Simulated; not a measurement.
# MgO (Fm-3m):Mg_i (8-fold void), thermodynamic levels from a 54-atom cell, part 2 of 2

Aim: at which Fermi levels does Mg_i (8-fold void) in MgO (Fm-3m) change its charge? The model is a cell of 54 host atoms with 1 Mg put in.

Place-levels on r2SCAN runs: charge-transition levels and formation energies with image-charge correction and potential alignment at the atomic sites; PAW set soft_1.

So far: Starting point; Charge states; place-levels, r2SCAN.

### 3. place-levels, r2SCAN (continued)

Chemical potentials of the elements' reference phases, run alike. Formation energy by charge state (elemental references; gap 5.68 eV):

```csv
charge,at valence top (eV),at conduction bottom (eV),correction included (eV)
+2,1.35,12.70,1.75
+1,7.03,12.71,0.65
0,12.71,12.71,-0.49
−1,18.39,12.71,-1.29
```

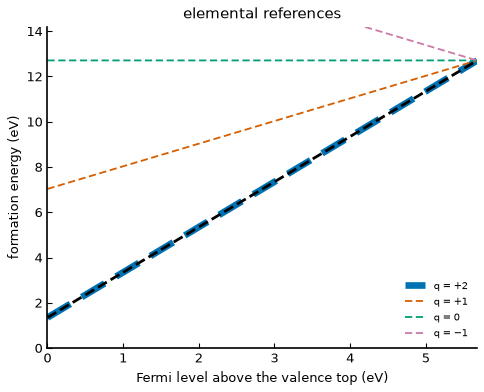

Formation energy against Fermi level; the thick line follows the lowest charge state.

The charge transition levels (eV, zero at the valence-band top of the host):

```csv
,conduction bottom,valence top
Mg_i (8-fold void),5.68,0.00
```

```csv
,level,energy (eV)
Mg_i (8-fold void),(+2/−1),5.68
```

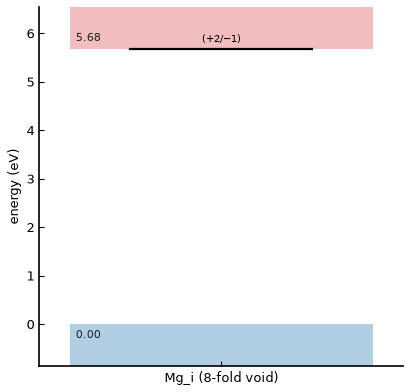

Charge transition levels. Shaded: valence and conduction bands.

### 4. Effect of the sampling

The relaxations' own energies give the levels at their sampling, for comparison.

Input file levels.relax_mesh.yaml:

```yaml
host:
  run: host.relax.run
states: [qm1_M1.relax.run, q0.relax.run, qp1_M1.relax.run, qp2.relax.run]
chemical_potentials:
  Mg:
    energy: -1926.407918
    dataset: "<sha256 of the dataset>"
```

Command:

```console
$ dft place-levels levels.relax_mesh.yaml -- --threads 4 --pin off --max-ram 7536MiB
```

The log of the run:

```text
(+2/+1) 5.086 eV above the valence edge, 0.573 eV under the conduction edge
(+1/0) 5.489 eV above the valence edge, 0.170 eV under the conduction edge
[...]
formation energy of charge +2: +1.389 eV with the Fermi level at the valence edge
formation energy of charge +1: +6.475 eV with the Fermi level at the valence edge
formation energy of charge 0: +11.964 eV with the Fermi level at the valence edge
formation energy of charge -1: +17.623 eV with the Fermi level at the valence edge
  edges by r2scan, gap 5.659 eV; the host is sampled to repeats of 8.93 Å
[... the lines on each state left out ...]
```

The job ended after 0.29 s (4 threads of Intel Xeon Platinum 8259CL at 2.50GHz (Skylake/Cascade Lake), shared host).

Levels between neighbouring charges, in eV above the valence top:

```csv
,gap (eV),(+2/+1),(+1/0),(0/−1)
"one point at (¼, ¼, ¼)",5.66,5.09,5.49,5.66
a 2×2×2 shifted mesh,5.68,5.69,5.68,5.68
```

Going from one point at (¼, ¼, ¼) to a 2×2×2 shifted mesh moves the levels that carry no band-filling term by up to 0.60 eV and formation energies against the elements by up to 0.77 eV; band-filling terms, which differ between samplings, are in these energies.

### 5. A changed set-up

In this try the input is made faulty on purpose, to show what that does.

Another version of the file is tried.

levels.try0.yaml is levels.point.yaml with these lines changed:

```diff
-  Mg:
-    energy: -1926.407918
-    dataset: "<sha256 of the dataset>"
+  Mg: -1926.407918
```

Command:

```console
$ dft place-levels levels.try0.yaml -- --threads 4 --pin off --max-ram 7536MiB
```

The log of the run:

```text
Error: YAML parse error: error: line 10 column 3: chemical_potentials.Mg: expected a mapping of `energy` and `dataset` (the content sha256 that the runs behind the energy print of the element's pseudopotential file), got a number
  --> <input>:10:3
   |
 8 |   qp2.point.run: qp2.relax.run
 9 | chemical_potentials:
10 |   Mg: -1926.407918
   |   ^ chemical_potentials.Mg: expected a mapping of `energy` and `dataset` (the content sha256 that the runs behind the energy print of the element's pseudopotential file), got a number
11 | epsilon: 3.24
12 | static_epsilon: 10.37
   |
```

The job ended after 0.01 s (4 threads of Intel Xeon Platinum 8259CL at 2.50GHz (Skylake/Cascade Lake), shared host).

The change: chemical potentials as bare numbers.

No levels were formed: the file was rejected.

### 6. What came out

```
gap of the host                                                             : 5.68 eV (r2SCAN)
level (plus 2/plus 1)                                                       : 5.69 eV above the valence top, past the conduction bottom, not a change between lowest states
level (plus 1/0)                                                            : 5.68 eV above the valence top, at the conduction bottom, not a change between lowest states (6.17 eV above the valence top without the band-filling term)
level (0/minus 1)                                                           : 5.68 eV above the valence top, at the conduction bottom, not a change between lowest states (6.34 eV above the valence top without the band-filling term)
lowest of the charges placed, just above the valence top (0.02 eV)          : +2
lowest of the charges placed, just below the conduction bottom (0.02 eV)    : +2
lowest formation energy at mid-gap of the charges run, elemental references : 7.02 eV
standing of these levels                                                    : doubtful, see below
```

**Reading.** Of the charges placed (−1, 0, +1 and +2), +2 is the lowest from 0.02 eV above the valence top to 0.02 eV below the conduction bottom, a gap of 5.68 eV. A neutral run at a charged structure lies 0.39 eV below the neutral state placed. Unless it holds a band carrier, charge 0 isn't at its lowest here, and with that energy the steps would read (+1/0) 5.29 eV and (0/−1) 6.06 eV, which can change which charges are lowest. (+2/+1) lies 0.01 eV from a band edge, less than the doubt on such levels. Charges above +2 were not placed, so these runs say nothing of levels that involve them. States placed: +2 at 0 μB; +1 at 1 μB; 0 at 0 μB; −1 at 1 μB. Other spin states or structures, where not listed, weren't placed. The program finds carriers beyond a band edge of the host and adds a band-filling term at charge −1 (-1.16 eV) and 0 (-0.49 eV); steps to such a charge show no bound level, and a defect level inside a band would be read the same way. Corrections reach 1.7 eV, so the cell is small for these charges and their levels are rough. Going from one point at (¼, ¼, ¼) to a 2×2×2 shifted mesh moves the levels that carry no band-filling term by up to 0.60 eV and formation energies against the elements by up to 0.77 eV; band-filling terms, which differ between samplings, are in these energies. The program doubts the alignment of potentials for at least one state, a sign that the cell is small. Keep in mind: the images are only 8.9 Å apart; r2SCAN makes the gap too small and tends to spread out bound carriers; where a gas molecule sets a chemical potential or the host's formation energy, its binding is uncorrected; force components of up to 0.53 eV/Å remain in a run at the final settings.

Comparison with the measured values:

| quantity | measured | r2SCAN |
| --- | --- | --- |
| band gap (least gap of the host) (eV) | 7.83 | 5.68 (-2.15 eV) |

Measured values from arxiv:0908.1581 (2009).

How well it matches: The band gap is off by -2.15 eV: a clear miss. Local and semilocal functionals usually give gaps below the measured ones. Zero-point and thermal motion shift the measured gap.

[Logs are printed without paths, hosts, clocks, repeated set-up lines and the standing remarks that a program may print on its own settings, such as how far it seeks lower states.]

[Hosts, paths, dates, database ids (printed as entryN), source tags and the programs' standing remarks are cut or masked in the printed files.]

[Where a table of states has a column of steps, it counts the stored structures, which are thinned; the runs took as many ionic steps or more.]

[A defect's name tells the site on which it was built; relaxed atoms can leave that site.]

[For some hosts the program warned that the k-mesh of the response run may be too coarse for force constants and the static dielectric constant; such warnings are not shown here.]
